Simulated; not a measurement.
# NbC (Niobocarbide, Fm-3m) under biaxial strain in the (001) plane, part 2 of 2

Wanted: the shifts of the zone-centre modes of NbC (Niobocarbide, Fm-3m) with strain.

DFT LDA, scalar-relativistic, plane waves, PAW; PAW set soft_1.

So far, highest optical mode at the zone centre (no LO-TO term) (cm⁻¹): step 5 (modes at rest) 555.

## Step 7: Zone-centre modes of the member: biaxial strain of +4 % in the (001) plane

The zone-centre modes follow for biaxial strain of +4 % in the (001) plane.

Contents of input.yaml:

```yaml
crystal:
  lattice:
    - [0.0, 2.3019829109, 2.1846331217]
    - [2.3019829109, 0.0, 2.1846331217]
    - [2.3019829109, 2.3019829109, 0.0]
  atoms:
    - { symbol: C, position: [0.5, 0.5, 0.5] }
    - { symbol: Nb, position: [0.0, 0.0, 0.0] }
kpoints:
  mp_grid: { grid: [16, 16, 16] }
hamiltonian:
  xc: lda
  pseudopotentials: { kind: paw, paw: { folder: soft_1 }, xc_functional: pbe }
scf:
  occupations: { method: methfessel_paxton, width: 0.2 }
output:
  eigenvalues: true
phonons:
  method: dfpt
```

On the command line:

```
> dft run input.yaml --threads 4 --pin off --max-ram 10240MiB --backend cpu --events-out ev --progress --plain --runs-dir out
```

Numbers of over 12 decimals in the logs are rounded to 6 here.

The program printed:

```text
zone centre: on kpoints.mp_grid the ground state, and the responses unless they are solved on pairs of k-points, stand on 621 of the mesh's 4096 k-points, reduced under 8 symmetry operations, with k and −k counted as one. Each operation leaves every solved displacement unchanged or reverses it
[...]
Crystal: 2 atoms, lattice volume = 23.153 Å³
Basis set: ecut = 420 eV, 459 PW (Γ), exchange–correlation on 48×48×48 points (8 copies of the dense FFT grid, shifted against one another)
Bands: 13, of which v1, the nominal top of the filled ones, is band 9 counted from 1 (8 counted from 0)
Symmetry: 16 space group operations
k-points: 621 of 4096 (irreducible under 8 space group operations)
[...]
SCF iter   1: F=—  HF=-4688.953733 eV  |F-HF|=—  |Δ(HF+E_count)|=         —  Δρ=1.60e-1  dr2=8.88e0  ethr=3.10e-3  ⟨swp⟩=5.0  Hψ=87134  notcnv=0
[...]
SCF iter  10: F=-4686.711001 eV  HF=-4686.711001 eV  |F-HF|=1.82e-12  |Δ(HF+E_count)|=  1.82e-12  S|Δr|=    0.00e0  Δρ=8.84e-9  dr2=6.91e-15  ethr=1.00e-12  ⟨swp⟩=10.3  Hψ=51090  notcnv=0
SCF 1 converged in 10 iterations: F = -4686.711001 eV  dr2 = 6.91e-15
[...]
SCF converged after 10 iterations
[...]
Free energy (F): -4686.711001 eV
[...]
Internal energy: -4686.710573 eV  (E = F + TS)
E sigma→0 (E₀):  -4686.710894 eV
Entropy (-TS):   -0.000428 eV (-0.214 meV/atom)
Fermi energy:    17.795008 eV
[...]
--- Band table (eV; the first three rows and the last of 621) ---
  k-point 0: bands = [... 5 lower, 16.3436, 16.3436, 16.8634, 17.4965, 17.4965, 17.7761, 17.8166, 18.2483, ... 4 higher]
  k-point 1: bands = [... 5 lower, 16.0091, 16.1622, 16.5436, 16.9160, 17.1225, 17.8577, 18.7691, 19.1846, ... 4 higher]
  k-point 2: bands = [... 5 lower, 15.1820, 15.4339, 15.7267, 17.0005, 17.1841, 18.2055, 19.9735, 20.4512, ... 4 higher]
  k-point 620: bands = [... 5 lower, 13.7313, 14.3931, 16.2761, 16.2761, 19.6991, 20.8153, 20.8153, 24.3736, ... 4 higher]
[...]
ASR residual: 5.399e-6 → 0.000e0 eV/Å²; symmetrization residual: 1.886e-6 eV/Å²
  ASR residual per site (eV/Å²): 2.61e-6 5.40e-6
  Γ frequencies (cm⁻¹): 0.00 0.00 0.00 420.84 420.84 585.95
[...]
```

It took 23 s on 4 threads of Arm Neoverse V1, shared host; peak memory 0.81 GiB.

Numbers from this step:

- sum-rule residual before enforcement: 5.40e-6 eV/Å²
- point group: 4/mmm
- highest optical mode at the zone centre (no LO-TO term): 586.0 cm⁻¹
- lowest optical zone-centre mode: 420.8 cm⁻¹

Patterns of degenerate modes are one choice out of their space. The modes at Γ (shares of kinetic energy by element, %):

| mode | frequency (cm⁻¹) | symmetry | C % | Nb % |
| --- | --- | --- | --- | --- |
| 1 | 0.0 | acoustic | 11 | 89 |
| 2 | 0.0 | acoustic | 11 | 89 |
| 3 | 0.0 | acoustic | 11 | 89 |
| 4 | 420.8 | Eu | 89 | 11 |
| 5 | 420.8 | Eu | 89 | 11 |
| 6 | 586.0 | A2u | 89 | 11 |

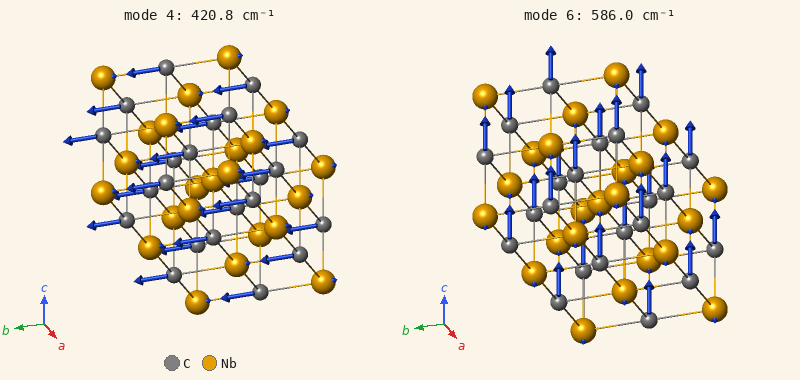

Displacement patterns of modes 4 and 6 at Γ; arrows are exaggerated. 2×1×1 conventional cells are drawn. Some periodic images of atoms are drawn too.

The lowest optical mode is real, 421 cm⁻¹, and the highest lies at 586.0 cm⁻¹.

Between step 5 and this run (strain 4 %) the value for the highest optical mode at the zone centre (no LO-TO term) moves from 555 cm⁻¹ to 586 cm⁻¹ (+6 %).

## Step 8: A member of the series: biaxial strain of -4 % in the (001) plane

The cell takes a biaxial strain of -4 % in the (001) plane. The strained lengths are held, while the rest of the cell and the atoms relax.

input.yaml, the sections that differ from step 7:

```yaml
crystal:
  lattice:
    - [0.0, 2.1249073022, 2.2366343989]
    - [2.1249073022, 0.0, 2.2366343989]
    - [2.1249073022, 2.1249073022, 0.0]
  atoms:
    - { symbol: C, position: [0.5, 0.5, 0.5] }
    - { symbol: Nb, position: [0.0, 0.0, 0.0] }
  conventional_axes: [[-1, 1, 1], [1, -1, 1], [1, 1, -1]]
output:
  forces: true
  stress: true
  eigenvalues: true
relax:
  adjacent_minimum: "off"
  f_tol: 0.001
  max_steps: 60
  cell: { stress_tol: 0.01, fix: [a, b, gamma] }
# kpoints, hamiltonian, scf: as in step 7
# phonons: removed
```

The program printed:

```text
[...]
Crystal: 2 atoms, lattice volume = 20.198 Å³
Basis set: ecut = 420 eV, 371 PW (Γ)
Bands: 13, of which v1, the nominal top of the filled ones, is band 9 counted from 1 (8 counted from 0)
Symmetry: 16 space group operations
[...]
k-points: 349 of 4096
[...]
k-point 348: bands = [... 5 lower, 15.9085, 16.3807, 19.5699, 19.5699, 22.9286, 24.3633, 24.3633, 27.8386]
--- Relaxed structure (3 steps of the walk, 3 accepted, 1 SCFs on fresh bases) ---
[...]
cell:  # Å, volume = 20.2786 Å³
    - [0.0, 2.1249073022, 2.245579]
    - [2.1249073022, 0, 2.245579]
    - [2.1249073022, 2.1249073022, 0]
  atoms:
    - { symbol: C, position: [0.5, 0.5, 0.5] }
    - { symbol: Nb, position: [0, 0, 0] }
[key lines of the parts left out:]
SCF converged after 5 iterations
Free energy (F): -4686.658243 eV
Fermi energy:    20.629813 eV
P = ⅓ Tr σ = 28.1611 GPa (281.611 kbar)
```

The job ended after 6.3 s (4 threads; peak memory 0.4 GiB; 23 s of CPU time).

The steps of the relaxation:

| step | energy less that of the first step (eV) | largest force component (eV/Å) | pressure (GPa) | volume (Å³) |
| --- | --- | --- | --- | --- |
| 1 | 0.0000 | 0.0000 | 29.61 | 20.20 |
| 2 | -0.0006 | 0.0000 | 28.05 | 20.28 |
| 3 | -0.0006 | 0.0000 | 28.15 | 20.28 |
| 4* | -0.0007 | 0.0000 | 28.16 | 20.28 |

Relaxation steps marked * repeat the geometry before them on a plane-wave basis chosen anew for their cell, so energy and pressure can jump there.

The run keeps the 16 symmetry operations that it works with, so distortions that break them were not tested.

| conventional cell, symmetrised | before | after | change |
| --- | --- | --- | --- |
| a (Å) | 3.005 | 3.005 | -0.0 % |
| b (Å) | 3.005 | 3.005 | -0.0 % |
| c (Å) | 4.473 | 4.491 | +0.4 % |
| volume (Å³/atom) | 10.10 | 10.14 | +0.4 % |

The relaxed structure:

```xyz
2
Lattice="0.0000 2.1249 2.2456 2.1249 0.0000 2.2456 2.1249 2.1249 0.0000" Properties=species:S:1:pos:R:3 pbc="T T T"
C     2.1249    2.1249    2.2456
Nb    0.0000    0.0000    0.0000
```

Numbers from this step:

| Property | Result |
| --- | --- |
| pressure | 28.16 GPa |
| volume per atom | 10.14 Å³ |

The forces vanish by symmetry.

The cell grew by 0.4 % in volume.

## Step 9: Modes of this member: biaxial strain of -4 % in the (001) plane

The zone-centre modes follow for biaxial strain of -4 % in the (001) plane.

input.yaml, the sections that differ from step 8:

```yaml
crystal:
  lattice:
    - [0.0, 2.1249073022, 2.2455788274]
    - [2.1249073022, 0.0, 2.2455788274]
    - [2.1249073022, 2.1249073022, 0.0]
  atoms:
    - { symbol: C, position: [0.5, 0.5, 0.5] }
    - { symbol: Nb, position: [0.0, 0.0, 0.0] }
output:
  eigenvalues: true
phonons:
  method: dfpt
# kpoints, hamiltonian, scf: as in step 8
# relax: removed
```

The program printed:

```text
[...]
Crystal: 2 atoms, lattice volume = 20.279 Å³
Basis set: ecut = 420 eV, 379 PW (Γ), exchange–correlation on 48×48×48 points (8 copies of the dense FFT grid, shifted against one another)
Bands: 13, of which v1, the nominal top of the filled ones, is band 9 counted from 1 (8 counted from 0)
Symmetry: 16 space group operations
k-points: 621 of 4096 (irreducible under 8 space group operations)
[...]
k-point 2: bands = [... 5 lower, 17.6450, 17.8801, 18.2776, 19.7016, 19.9178, 21.0748, 23.0261, 23.8681, ... 4 higher]
  k-point 620: bands = [... 5 lower, 15.9085, 16.3807, 19.5699, 19.5699, 22.9286, 24.3633, 24.3633, 27.8386, ... 4 higher]
[...]
ASR residual: 5.124e-5 → 0.000e0 eV/Å²; symmetrization residual: 5.572e-7 eV/Å²
  ASR residual per site (eV/Å²): 1.36e-5 5.12e-5
  Γ frequencies (cm⁻¹): 0.00 0.00 0.00 475.57 685.05 685.05
[...]
[key lines of the parts left out:]
SCF converged after 9 iterations
Free energy (F): -4686.658244 eV
Fermi energy:    20.629813 eV
```

Elapsed: 21 s, on 4 threads; peak memory 0.77 GiB; 78 s of CPU time.

Numbers from this step:

```
sum-rule residual before enforcement                    : 5.12e-5 eV/Å²
highest optical mode at the zone centre (no LO-TO term) : 685.0 cm⁻¹
lowest optical zone-centre mode                         : 475.6 cm⁻¹
```

Patterns of degenerate modes are one choice out of their space. The modes at Γ (shares of kinetic energy by element, %):

| mode | frequency (cm⁻¹) | symmetry | C % | Nb % |
| --- | --- | --- | --- | --- |
| 1 | 0.0 | acoustic | 11 | 89 |
| 2 | 0.0 | acoustic | 11 | 89 |
| 3 | 0.0 | acoustic | 11 | 89 |
| 4 | 475.6 | A2u | 89 | 11 |
| 5 | 685.0 | Eu | 89 | 11 |
| 6 | 685.0 | Eu | 89 | 11 |

The lowest optical mode is real, 476 cm⁻¹, and the highest lies at 685.0 cm⁻¹.

For the highest optical mode at the zone centre (no LO-TO term), step 5 gave 555 cm⁻¹; this run, with strain -4 %, gives 685 cm⁻¹ (+24 %).

## Step 10: The series together

The members are set side by side, also those not shown above.

Stress is positive in compression; energies are extrapolated to zero smearing, and E0 is that at rest; the edges not held and the atoms are relaxed in each cell; all runs use 16×16×16 k points and Methfessel-Paxton smearing of 0.2 eV. State of the crystal along the series:

| strain (%) | in-plane stress (GPa) | free strain along [001] (%) | E - E0 (meV/atom) |
| --- | --- | --- | --- |
| -4 | 42.24 | 1.452 | 104.4 |
| -3 | 29.95 | 1.048 | 56.8 |
| -2 | 18.88 | 0.6739 | 24.36 |
| -1 | 8.884 | 0.3338 | 5.859 |
| 0 | 0.007307 | 0 | 0 |
| 1 | -7.823 | -0.3311 | 5.408 |
| 2 | -14.73 | -0.6529 | 20.92 |
| 3 | -20.75 | -0.9755 | 45.48 |
| 4 | -25.96 | -1.302 | 77.94 |

Optical modes are counted from below at rest and tracked from member to member by their patterns, and modes that stay within 0.3 cm⁻¹ of each other stand once; labels, where given, are those at rest; the edges not held and the atoms are relaxed in each cell; all runs use 16×16×16 k points and Methfessel-Paxton smearing of 0.2 eV. Optical modes along the series:

| strain (%) | optical mode 1 T1u, doublet (cm⁻¹) | optical mode 2 T1u, singlet (cm⁻¹) |
| --- | --- | --- |
| -4 | 685 | 475.6 |
| -3 | 652.6 | 502.3 |
| -2 | 620.1 | 523.8 |
| -1 | 587.3 | 541.2 |
| 0 | 554.6 | 554.6 |
| 1 | 522 | 564.6 |
| 2 | 488.9 | 572.4 |
| 3 | 454.9 | 579 |
| 4 | 420.8 | 586 |

Value and slope at zero strain of a cubic (a lower polynomial where under five rows exist) through the rows within 2 % of rest. Slopes at rest:

| mode | frequency (cm⁻¹) | shift per percent of strain (cm⁻¹) | shift per GPa of compressive stress (cm⁻¹) |
| --- | --- | --- | --- |
| optical mode 1 T1u, doublet | 554.6 | -32.59 | 3.91 |
| optical mode 2 T1u, singlet | 554.5 | 11.61 | -1.39 |

## Step 11: Summary of results

| Property | Result |
| --- | --- |
| members | 9 |
| highest optical mode at the zone centre (no LO-TO term), at rest | 554.6 cm⁻¹ |
| biaxial modulus in the (001) plane | 834 GPa |
| optical mode 1 T1u, doublet, shift per percent | -32.59 cm⁻¹ |
| optical mode 2 T1u, singlet, shift per percent | 11.61 cm⁻¹ |

What this shows: The stress changes by 8.34 GPa for each percent, a biaxial modulus of 834 GPa in the (001) plane. For each percent the free edge responds with -0.33 %. The strain lowers the symmetry: the level at 554.6 cm⁻¹ splits, into 685.0 and 475.6 cm⁻¹ at -4 %. Within 2 % of rest optical mode 2 T1u, singlet bends away from a straight line, so a single slope holds only near rest. The fastest shift in the table of slopes is -32.6 cm⁻¹ for each percent (optical mode 1 T1u, doublet), or 3.9 cm⁻¹ for each GPa of compressive stress. For small strain, the measured shift of a line that Raman or infrared light can see, divided by its slope, estimates the stress, if the state of stress is of this kind. These are harmonic frequencies at zero temperature: anharmonic shifts, linewidths and thermal expansion are left out. With no gap, or one that is small against the smearing, the frequencies hang on the k mesh and the smearing, most of all near Kohn anomalies. The runs are without spin polarisation, although the cell has an odd electron count. The PAW files were made for PBE; the program adapts parts of them to the functional of the run, but their partial waves stay those of PBE, an approximation that was not tested in this session. Only the zone centre was solved, so an instability at another wavevector cannot show here.

[Logs are printed without paths, hosts, clocks, repeated set-up lines and the standing remarks that a program may print on its own settings, such as how far it seeks lower states.]

[Hosts, paths, dates, database ids (printed as entryN), source tags and the programs' standing remarks are cut or masked in the printed files.]
